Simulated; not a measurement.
**C₃H₅ClFIn: one molecule under many settings**

How do the results and run time of C₃H₅ClFIn respond when the settings are drawn wide?

Computed with an electronic-structure code, Gaussian basis. Level: the settings change from run to run.

## 1. The geometry

The structure was relaxed beforehand with PBE0-D4 in a triple-zeta def2 set. In takes a core potential in def2 sets; no spin-orbit term is included.

SMILES `C=C[CH2][In]([F])[Cl]`, 11 atoms, charge 0, spin multiplicity 1.

Atoms are counted from 1 here; the program's logs count them from 0.

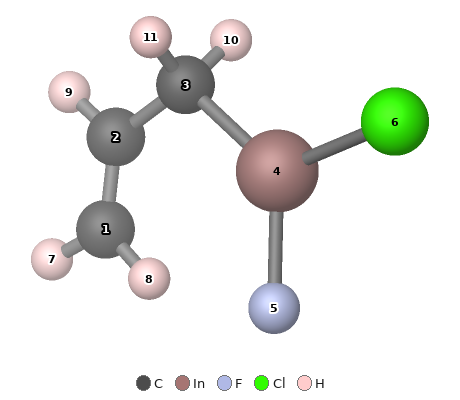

The geometry (carbon dark grey, indium brown, fluorine light blue, chlorine green, hydrogen pink); atoms are numbered from 1 in the order of the file.

## 2. SVWN5/def2-mTZVPP

Set apart from the defaults: atoms shaken by 0.15 Å.

The input, in.yaml:

```yaml
crystal:
  periodic: [false, false, false]
  atoms:
    - {symbol: C, position_ang: [-1.503262, 0.278531, -1.228403]}
    - {symbol: C, position_ang: [-0.321895, -0.915922, -0.903381]}
    - {symbol: C, position_ang: [0.307074, -0.902429, 0.191802]}
    - {symbol: In, position_ang: [0.918620, 0.756894, 1.312768]}
    - {symbol: F, position_ang: [-0.352850, 2.591067, 0.732684]}
    - {symbol: Cl, position_ang: [2.454298, 1.408663, 2.673127]}
    - {symbol: H, position_ang: [-2.086581, 0.197869, -1.988203]}
    - {symbol: H, position_ang: [-1.447906, 1.287296, -0.923481]}
    - {symbol: H, position_ang: [-0.719551, -2.000260, -1.417741]}
    - {symbol: H, position_ang: [0.377870, -1.667927, 1.095519]}
    - {symbol: H, position_ang: [1.346932, -1.286985, -0.307421]}
basis:
  gaussian: {orbitals: def2-mTZVPP}
hamiltonian: {xc: {name: SVWN5}}
output: {forces: true}
```

The run is started by

```bash
dft run in.yaml --threads 2 --pin off --events-out ev --progress --plain --max-ram 32768MiB --backend cpu
```

The log of the run:

```text
Functional definition: SVWN5
  name "SVWN5"
  cite "Dirac, Proc. Camb. Phil. Soc. 26, 376 (1930) doi:10.1017/S0305004100016108"
  cite "Slater, Phys. Rev. 81, 385 (1951) doi:10.1103/PhysRev.81.385"
  cite "Vosko, Wilk & Nusair, Can. J. Phys. 58, 1200 (1980) doi:10.1139/p80-159"
  exchange = slater_x
  correlation = vwn5_c
1620 factors; their error is unknown
mean field evaluation 1: about -23487.9871 eV, gradient 9.4e1 eV
mean field evaluation 2: about -23227.2086 eV, gradient 2.9e2 eV
mean field evaluation 4: about -23506.6026 eV, gradient 3.2e1 eV
mean field evaluation 8: about -23508.4573 eV, gradient 1.5e0 eV
mean field evaluation 16: about -23508.4421 eV, gradient 1.2e-2 eV
mean field -23508.44205468 eV, -863.9193109151 hartree, gradient 5.0e-5 eV, S^2 0.000000; 0 other end points of the search recorded, 0 dependent functions left out
the calculation of the forces begins
reference -23508.44211309 eV, -863.9193130616 hartree; 35, 35 occupied and 134, 134 virtual orbitals, 1620 factors
Total energy: -23508.44211309 eV, -863.9193130616 hartree
Atom 0 at    -1.503262     0.278531    -1.228403 Å, force     8.131712    -5.038263     4.995944 eV/Å
Atom 1 at    -0.321895    -0.915922    -0.903381 Å, force   -13.625811     2.492353    -9.356798 eV/Å
Atom 2 at     0.307074    -0.902429     0.191802 Å, force     8.880899    -2.292559     7.718819 eV/Å
Atom 3 at     0.918620     0.756894     1.312768 Å, force    -3.486440     2.182556    -2.693935 eV/Å
Atom 4 at    -0.352850     2.591067     0.732684 Å, force     1.473342    -2.216739     0.676823 eV/Å
Atom 5 at     2.454298     1.408663     2.673127 Å, force     1.925639     0.770236     1.815973 eV/Å
Atom 6 at    -2.086581     0.197869    -1.988203 Å, force    -3.832282    -1.398244    -5.471179 eV/Å
Atom 7 at    -1.447906     1.287296    -0.923481 Å, force     0.801174     1.408902     1.415356 eV/Å
Atom 8 at    -0.719551    -2.000260    -1.417741 Å, force     1.379950     2.842590     1.078300 eV/Å
Atom 9 at     0.377870    -1.667927     1.095519 Å, force    -1.120759     0.595336    -1.616437 eV/Å
Atom 10 at     1.346932    -1.286985    -0.307421 Å, force    -0.527424     0.653832     1.437133 eV/Å
Dipole moment:     0.333103    -1.091010     0.027524 e Å
```

Wall time 2 s (2 threads of AMD EPYC 7R13, shared host).

Largest force 16.716 eV/Å, dipole 5.48 D.

## 3. B3LYP5/def2-TZVPD

Set apart from the defaults: multiplicity 3.

The input, in.yaml:

```yaml
crystal:
  periodic: [false, false, false]
  atoms:
    - {symbol: C, position_ang: [-1.292474, 0.147391, -1.140779]}
    - {symbol: C, position_ang: [-0.545424, -0.884571, -0.775677]}
    - {symbol: C, position_ang: [0.552969, -0.894802, 0.233396]}
    - {symbol: In, position_ang: [0.946978, 0.987713, 1.168320]}
    - {symbol: F, position_ang: [-0.031626, 2.630199, 0.780858]}
    - {symbol: Cl, position_ang: [2.554643, 1.454338, 2.772222]}
    - {symbol: H, position_ang: [-2.067202, 0.032461, -1.889709]}
    - {symbol: H, position_ang: [-1.168178, 1.141471, -0.716278]}
    - {symbol: H, position_ang: [-0.730881, -1.849735, -1.247880]}
    - {symbol: H, position_ang: [0.346169, -1.600899, 1.044182]}
    - {symbol: H, position_ang: [1.500427, -1.220564, -0.207954]}
basis:
  gaussian: {orbitals: def2-TZVPD}
magnetization: {spin_polarized: true, initial_magnetization: 2}
hamiltonian: {xc: {name: B3LYP5}}
output: {forces: true}
```

The run is started by

```bash
dft run in.yaml --threads 2 --pin off --events-out ev --progress --plain --max-ram 32768MiB --backend cuda --devices 0, --max-vram 18GiB
```

The log of the run:

```text
Functional definition: B3LYP5
  name "B3LYP5"
  cite "Stephens, Devlin, Chabalowski & Frisch, J. Phys. Chem. 98, 11623 (1994) doi:10.1021/j100096a001"
  cite "Becke, Phys. Rev. A 38, 3098 (1988) doi:10.1103/PhysRevA.38.3098"
  cite "Lee, Yang & Parr, Phys. Rev. B 37, 785 (1988) doi:10.1103/PhysRevB.37.785"
  cite "Vosko, Wilk & Nusair, Can. J. Phys. 58, 1200 (1980) doi:10.1139/p80-159"
  parameter a0 = 0.2
  parameter ax = 0.72
  parameter ac = 0.81
  exchange = (1 - a0 - ax)*slater_x + ax*b88_x + a0*exact_x
  correlation = (1 - ac)*vwn5_c + ac*lyp_c
1776 factors; their error is unknown
mean field evaluation 1: about -23571.6208 eV, gradient 7.0e1 eV
mean field evaluation 2: about -23149.5684 eV, gradient 2.2e2 eV
mean field evaluation 4: about -23584.8833 eV, gradient 5.1e1 eV
mean field evaluation 8: about -23600.0023 eV, gradient 1.2e1 eV
mean field evaluation 16: about -23601.2500 eV, gradient 3.8e-1 eV
mean field evaluation 32: about -23601.2505 eV, gradient 7.6e-5 eV
mean field -23601.25052289 eV, -867.3299592142 hartree, gradient 1.3e-5 eV, S^2 2.006435; 5 other end points of the search recorded, 0 dependent functions left out
the calculation of the forces begins
reference -23601.25086015 eV, -867.3299716081 hartree; 36, 34 occupied and 262, 264 virtual orbitals, 1776 factors
Total energy: -23601.25086015 eV, -867.3299716081 hartree
Atom 0 at    -1.292474     0.147391    -1.140779 Å, force    -5.321089     7.658908    -2.499118 eV/Å
Atom 1 at    -0.545424    -0.884571    -0.775677 Å, force     5.608875    -8.035207     2.654668 eV/Å
Atom 2 at     0.552969    -0.894802     0.233396 Å, force    -0.720958     0.061620    -0.640819 eV/Å
Atom 3 at     0.946978     0.987713     1.168320 Å, force     0.146977    -0.128038     0.078986 eV/Å
Atom 4 at    -0.031626     2.630199     0.780858 Å, force    -0.216227     0.349455    -0.084029 eV/Å
Atom 5 at     2.554643     1.454338     2.772222 Å, force     0.265366     0.079779     0.270067 eV/Å
Atom 6 at    -2.067202     0.032461    -1.889709 Å, force     0.023474     0.158549     0.070074 eV/Å
Atom 7 at    -1.168178     1.141471    -0.716278 Å, force    -0.121068    -0.062971    -0.129537 eV/Å
Atom 8 at    -0.730881    -1.849735    -1.247880 Å, force     0.109192     0.030113     0.099323 eV/Å
Atom 9 at     0.346169    -1.600899     1.044182 Å, force     0.054061    -0.070981     0.158546 eV/Å
Atom 10 at     1.500427    -1.220564    -0.207954 Å, force     0.171399    -0.041225     0.021838 eV/Å
Dipole moment:    -0.182523    -0.896857    -0.438151 e Å
```

Run time: 15 s. Hardware: 1 × H100 (card shared with other runs) with 2 threads of AMD EPYC 7R13, shared host; peak host memory 0.94 GiB.

Largest force 10.152 eV/Å, dipole 4.87 D, ⟨S²⟩ 2.006.

## 4. wPBEh/ANO-RCC-VTZP

Set apart from the defaults: unrestricted orbitals, a point charge of -1.00 e beside it.

Edit in.yaml of step 3 so:

```diff
@@ -15,5 +15,5 @@
 basis:
-  gaussian: {orbitals: def2-TZVPD}
-magnetization: {spin_polarized: true, initial_magnetization: 2}
-hamiltonian: {xc: {name: B3LYP5}}
+  gaussian: {orbitals: ANO-RCC-VTZP, point_charges: [{charge: -1.00, position_ang: [5.702, 0.358, -0.246]}]}
+magnetization: {spin_polarized: true, initial_magnetization: 0}
+hamiltonian: {xc: {name: wPBEh}}
 output: {forces: true}
```

Launched as before.

The log of the run:

```text
Functional definition: wPBEh
  name "wPBEh"
  cite "Heyd, Scuseria & Ernzerhof, J. Chem. Phys. 118, 8207 (2003) doi:10.1063/1.1564060"
  cite "Krukau, Vydrov, Izmaylov & Scuseria, J. Chem. Phys. 125, 224106 (2006) doi:10.1063/1.2404663"
  cite "Heyd & Scuseria, J. Chem. Phys. 120, 7274 (2004) doi:10.1063/1.1668634"
  cite "Ernzerhof & Perdew, J. Chem. Phys. 109, 3313 (1998) doi:10.1063/1.476928"
  cite "Perdew, Burke & Ernzerhof, Phys. Rev. Lett. 77, 3865 (1996) doi:10.1103/PhysRevLett.77.3865"
  parent pbe
  parameter a = 0.25
  parameter omega = 0.11/bohr
  exchange = wpbe_x - a*pbe_x_sr(omega) + a*exact_x_sr(omega)
  correlation = pbe_c
2302 factors; their error is unknown
136 factors; integrals over basis functions are off by at most 1.9e-6 eV
mean field evaluation 1: about -178474.8205 eV, gradient 5.3e1 eV
mean field evaluation 2: about -178455.3756 eV, gradient 8.9e1 eV
mean field evaluation 4: about -178486.7567 eV, gradient 5.3e0 eV
mean field evaluation 8: about -178486.8689 eV, gradient 2.7e-1 eV
mean field evaluation 16: about -178487.0209 eV, gradient 3.5e-4 eV
mean field -178487.02094262 eV, -6559.2770367930 hartree, gradient 3.9e-5 eV, S^2 0.000000; 0 other end points of the search recorded, 0 dependent functions left out
the calculation of the forces begins
reference -178487.02102342 eV, -6559.2770397624 hartree; 49, 49 occupied and 243, 243 virtual orbitals, 2302 factors
Total energy: -178487.02102342 eV, -6559.2770397624 hartree
Relativity: scalar
Atom 0 at    -1.292474     0.147391    -1.140779 Å, force    -0.075141     0.018934    -0.014336 eV/Å
Atom 1 at    -0.545424    -0.884571    -0.775677 Å, force     0.024013    -0.063220     0.087969 eV/Å
Atom 2 at     0.552969    -0.894802     0.233396 Å, force    -0.086234    -0.074780    -0.039768 eV/Å
Atom 3 at     0.946978     0.987713     1.168320 Å, force     0.730669    -0.161943     0.006605 eV/Å
Atom 4 at    -0.031626     2.630199     0.780858 Å, force    -0.240907     0.209431    -0.046453 eV/Å
Atom 5 at     2.554643     1.454338     2.772222 Å, force    -0.223948     0.022635     0.099610 eV/Å
Atom 6 at    -2.067202     0.032461    -1.889709 Å, force     0.023259     0.005143     0.000247 eV/Å
Atom 7 at    -1.168178     1.141471    -0.716278 Å, force     0.017004    -0.047935    -0.019886 eV/Å
Atom 8 at    -0.730881    -1.849735    -1.247880 Å, force    -0.005147     0.032164    -0.026353 eV/Å
Atom 9 at     0.346169    -1.600899     1.044182 Å, force    -0.010079     0.002628    -0.054631 eV/Å
Atom 10 at     1.500427    -1.220564    -0.207954 Å, force     0.006313     0.101356     0.048617 eV/Å
Dipole moment:     0.217223    -0.856924    -0.376082 e Å
```

It took 13 s on 1 × H100 (card shared with other runs) with 2 threads of AMD EPYC 7R13, shared host; peak host memory 1.4 GiB.

Largest force 0.748 eV/Å, dipole 4.61 D, ⟨S²⟩ 0.000.

## 5. RPA/def2-mTZVP

Set apart from the defaults: atoms shaken by 0.03 Å, high accuracy.

The input, in.yaml:

```yaml
crystal:
  periodic: [false, false, false]
  atoms:
    - {symbol: C, position_ang: [-1.268098, 0.181824, -1.084148]}
    - {symbol: C, position_ang: [-0.522731, -0.887260, -0.798731]}
    - {symbol: C, position_ang: [0.522788, -0.921990, 0.224912]}
    - {symbol: In, position_ang: [0.945441, 0.973712, 1.205704]}
    - {symbol: F, position_ang: [-0.020694, 2.596203, 0.812652]}
    - {symbol: Cl, position_ang: [2.542715, 1.442428, 2.814769]}
    - {symbol: H, position_ang: [-2.055876, 0.060636, -1.900697]}
    - {symbol: H, position_ang: [-1.164465, 1.164395, -0.807715]}
    - {symbol: H, position_ang: [-0.664872, -1.868461, -1.252786]}
    - {symbol: H, position_ang: [0.288599, -1.644511, 1.056878]}
    - {symbol: H, position_ang: [1.512296, -1.206350, -0.210695]}
basis:
  gaussian: {orbitals: def2-mTZVP}
hamiltonian: {xc: {name: HSE06}}
correlation: {method: rpa}
accuracy: high
```

The run is started by

```bash
dft run in.yaml --threads 2 --pin off --events-out ev --progress --plain --max-ram 32768MiB --backend cpu
```

The log of the run:

```text
Functional definition: HSE06
  name "HSE06"
  cite "Heyd, Scuseria & Ernzerhof, J. Chem. Phys. 118, 8207 (2003) doi:10.1063/1.1564060"
  cite "Krukau, Vydrov, Izmaylov & Scuseria, J. Chem. Phys. 125, 224106 (2006) doi:10.1063/1.2404663"
  cite "Heyd & Scuseria, J. Chem. Phys. 120, 7274 (2004) doi:10.1063/1.1668634"
  cite "Ernzerhof & Perdew, J. Chem. Phys. 109, 3313 (1998) doi:10.1063/1.476928"
  cite "Perdew, Burke & Ernzerhof, Phys. Rev. Lett. 77, 3865 (1996) doi:10.1103/PhysRevLett.77.3865"
  parent pbe
  parameter a = 0.25
  parameter omega = 0.11/bohr
  # The whole range is PBE's own exchange, as in plane waves. The composition of these papers is wPBEh.
  exchange = pbe_x - a*pbe_x_sr(omega) + a*exact_x_sr(omega)
  correlation = pbe_c
3121 factors; integrals over basis functions are off by at most 4.1e-8 eV
141 factors; integrals over basis functions are off by at most 2.3e-9 eV
mean field evaluation 1: about -23585.5487 eV, gradient 7.5e1 eV
mean field evaluation 2: about -23585.7856 eV, gradient 7.5e1 eV
mean field evaluation 4: about -23597.1384 eV, gradient 2.4e1 eV
mean field evaluation 8: about -23598.2218 eV, gradient 8.6e-1 eV
mean field evaluation 16: about -23598.2432 eV, gradient 3.8e-4 eV
mean field -23598.24316743 eV, -867.2194409395 hartree, gradient 8.8e-8 eV, S^2 0.000000; 0 other end points of the search recorded, 0 dependent functions left out
13 core orbitals not correlated: weight in the atoms' cores, before any rotation towards them, 1.000 or more for the frozen orbitals, at most 0.000 for the correlated occupied ones
reference -23530.97360675 eV, -864.7473301814 hartree; 22, 22 occupied and 114, 114 virtual orbitals, 3121 factors
Total energy: -23564.77901955 eV, -865.9896561877 hartree
```

It took 23 s on 2 threads of AMD EPYC 7R13, shared host; peak memory 1.1 GiB.

## 6. B97M-V/x2c-TZVPPall

This run has relativity set to scalar, high accuracy.

The input, in.yaml:

```yaml
crystal:
  periodic: [false, false, false]
  atoms:
    - {symbol: C, position_ang: [-1.292474, 0.147391, -1.140779]}
    - {symbol: C, position_ang: [-0.545424, -0.884571, -0.775677]}
    - {symbol: C, position_ang: [0.552969, -0.894802, 0.233396]}
    - {symbol: In, position_ang: [0.946978, 0.987713, 1.168320]}
    - {symbol: F, position_ang: [-0.031626, 2.630199, 0.780858]}
    - {symbol: Cl, position_ang: [2.554643, 1.454338, 2.772222]}
    - {symbol: H, position_ang: [-2.067202, 0.032461, -1.889709]}
    - {symbol: H, position_ang: [-1.168178, 1.141471, -0.716278]}
    - {symbol: H, position_ang: [-0.730881, -1.849735, -1.247880]}
    - {symbol: H, position_ang: [0.346169, -1.600899, 1.044182]}
    - {symbol: H, position_ang: [1.500427, -1.220564, -0.207954]}
basis:
  gaussian: {orbitals: x2c-TZVPPall}
hamiltonian: {xc: {name: B97M-V}, pseudopotentials: {relativity: scalar}}
accuracy: high
```

The run is started by

```bash
dft run in.yaml --threads 2 --pin off --events-out ev --progress --plain --max-ram 32768MiB --backend cuda --devices 0, --max-vram 18GiB
```

The log of the run:

```text
Functional definition: B97M-V
  name "B97M-V"
  cite "Mardirossian & Head-Gordon, J. Chem. Phys. 142, 074111 (2015) doi:10.1063/1.4907719"
  cite "Becke, J. Chem. Phys. 107, 8554 (1997) doi:10.1063/1.475007"
  cite "Vydrov & Van Voorhis, J. Chem. Phys. 133, 244103 (2010) doi:10.1063/1.3521275"
  # Of w^i u^j: cxij and so on, Table III.
  parameter cx00 = 1.000
  parameter cx01 = 1.308
  parameter cx02 = 1.901
  parameter cx10 = 0.416
  parameter cx11 = 3.070
  parameter css00 = 1.000
  parameter css02 = -1.855
  parameter css10 = -5.668
  parameter css32 = -20.497
  parameter css42 = -20.364
  parameter cos00 = 1.000
  parameter cos01 = 1.573
  parameter cos03 = -6.298
  parameter cos10 = 2.535
  parameter cos32 = -6.427
  parameter b = 6.0
  parameter c = 0.01
  gx(w, u) = cx00 + cx01*u + cx02*u^2 + (cx10 + cx11*u)*w
  gss(w, u) = css00 + css02*u^2 + css10*w + (css32*w^3 + css42*w^4)*u^2
  gos(w, u) = cos00 + cos01*u + cos03*u^3 + cos10*w + cos32*w^3*u^2
  exchange = spin_sum(e_x_unif_s*gx(b97_w, b97_u_x))
  correlation = spin_sum(e_c_pw_mod_same_spin*gss(b97_w, b97_u_same))
      + integral(e_c_pw_mod_opposite_spin*gos(b97_w_opposite, b97_u_opposite)) + vv10(b, c)
5192 factors; integrals over basis functions are off by at most 1.1e-7 eV
mean field evaluation 1: about -178464.1330 eV, gradient 7.9e1 eV
mean field evaluation 2: about -178394.0452 eV, gradient 1.6e2 eV
mean field evaluation 4: about -178478.2058 eV, gradient 8.8e0 eV
mean field evaluation 8: about -178478.3986 eV, gradient 9.0e-1 eV
mean field evaluation 16: about -178478.4083 eV, gradient 6.9e-4 eV
mean field -178478.40825308 eV, -6558.9605262904 hartree, gradient 2.9e-8 eV, S^2 0.000000; 0 other end points of the search recorded, 0 dependent functions left out
reference -178478.40826034 eV, -6558.9605265574 hartree; 49, 49 occupied and 247, 247 virtual orbitals, 5192 factors
Total energy: -178478.40826034 eV, -6558.9605265574 hartree
Relativity: scalar
```

Run time: 17 s. Hardware: 1 × H100 (card shared with other runs) with 2 threads of AMD EPYC 7R13, shared host; peak host memory 1.6 GiB.

## 7. wB97M-V/def2-TZVP

Edit in.yaml of step 6 so:

```diff
@@ -15,4 +15,4 @@
 basis:
-  gaussian: {orbitals: x2c-TZVPPall}
-hamiltonian: {xc: {name: B97M-V}, pseudopotentials: {relativity: scalar}}
-accuracy: high
+  gaussian: {orbitals: def2-TZVP}
+hamiltonian: {xc: {name: wB97M-V}}
+output: {forces: true}
```

The run is started by

```bash
dft run in.yaml --threads 2 --pin off --events-out ev --progress --plain --max-ram 32768MiB --backend cpu
```

The log of the run:

```text
Functional definition: wB97M-V
  name "wB97M-V"
  cite "Mardirossian & Head-Gordon, J. Chem. Phys. 144, 214110 (2016) doi:10.1063/1.4952647"
  cite "Becke, J. Chem. Phys. 107, 8554 (1997) doi:10.1063/1.475007"
  cite "Vydrov & Van Voorhis, J. Chem. Phys. 133, 244103 (2010) doi:10.1063/1.3521275"
  # Of w^i u^j: cxij and so on, Table III.
  parameter omega = 0.3/bohr
  parameter cx = 0.15
  parameter cx01 = 1.007
  parameter cx10 = 0.259
  parameter css00 = 0.443
  parameter css04 = -1.437
  parameter css10 = -4.535
  parameter css20 = -3.390
  parameter css43 = 4.278
  parameter cos00 = 1.000
  parameter cos10 = 1.358
  parameter cos20 = 2.924
  parameter cos21 = -8.812
  parameter cos60 = -1.390
  parameter cos61 = 9.142
  parameter b = 6.0
  parameter c = 0.01
  gx(w, u) = 1 - cx + cx01*u + cx10*w
  gss(w, u) = css00 + css04*u^4 + css10*w + css20*w^2 + css43*w^4*u^3
  gos(w, u) = cos00 + cos10*w + (cos20 + cos21*u)*w^2 + (cos60 + cos61*u)*w^6
  exchange = spin_sum(e_x_unif_sr(omega)*gx(b97_w, b97_u_x)) + cx*exact_x_sr(omega) + exact_x_lr(omega)
  correlation = spin_sum(e_c_pw_mod_same_spin*gss(b97_w, b97_u_same))
      + integral(e_c_pw_mod_opposite_spin*gos(b97_w_opposite, b97_u_opposite)) + vv10(b, c)
1603 factors; their error is unknown
373 factors; integrals over basis functions are off by at most 1.4e-5 eV
mean field evaluation 1: about -23599.3449 eV, gradient 5.8e1 eV
mean field evaluation 2: about -23599.6233 eV, gradient 6.5e1 eV
mean field evaluation 4: about -23606.1204 eV, gradient 2.4e0 eV
mean field evaluation 8: about -23606.1440 eV, gradient 7.3e-2 eV
mean field evaluation 16: about -23606.1767 eV, gradient 3.1e-4 eV
mean field -23606.17673418 eV, -867.5109941398 hartree, gradient 5.4e-5 eV, S^2 0.000000; 0 other end points of the search recorded, 0 dependent functions left out
the calculation of the forces begins
reference -23606.17680970 eV, -867.5109969151 hartree; 35, 35 occupied and 206, 206 virtual orbitals, 1603 factors
Total energy: -23606.17680970 eV, -867.5109969151 hartree
Atom 0 at    -1.292474     0.147391    -1.140779 Å, force     0.009154     0.022763     0.013117 eV/Å
Atom 1 at    -0.545424    -0.884571    -0.775677 Å, force    -0.185240    -0.072863    -0.191830 eV/Å
Atom 2 at     0.552969    -0.894802     0.233396 Å, force     0.237791     0.059302     0.238270 eV/Å
Atom 3 at     0.946978     0.987713     1.168320 Å, force     0.005309    -0.064273    -0.016311 eV/Å
Atom 4 at    -0.031626     2.630199     0.780858 Å, force    -0.005784     0.013331    -0.000689 eV/Å
Atom 5 at     2.554643     1.454338     2.772222 Å, force    -0.030948    -0.010361    -0.030891 eV/Å
Atom 6 at    -2.067202     0.032461    -1.889709 Å, force     0.044547     0.000166     0.041473 eV/Å
Atom 7 at    -1.168178     1.141471    -0.716278 Å, force    -0.000719    -0.054557    -0.017216 eV/Å
Atom 8 at    -0.730881    -1.849735    -1.247880 Å, force    -0.001643     0.068953     0.020333 eV/Å
Atom 9 at     0.346169    -1.600899     1.044182 Å, force     0.006882     0.032681    -0.074945 eV/Å
Atom 10 at     1.500427    -1.220564    -0.207954 Å, force    -0.079350     0.004858     0.018689 eV/Å
Dipole moment:    -0.107502    -0.796863    -0.341019 e Å
```

Wall time 20 s (2 threads of AMD EPYC 7R13, shared host); peak memory 1 GiB.

Largest force 0.342 eV/Å, dipole 4.20 D.

(Continued in part 2 of 2.)
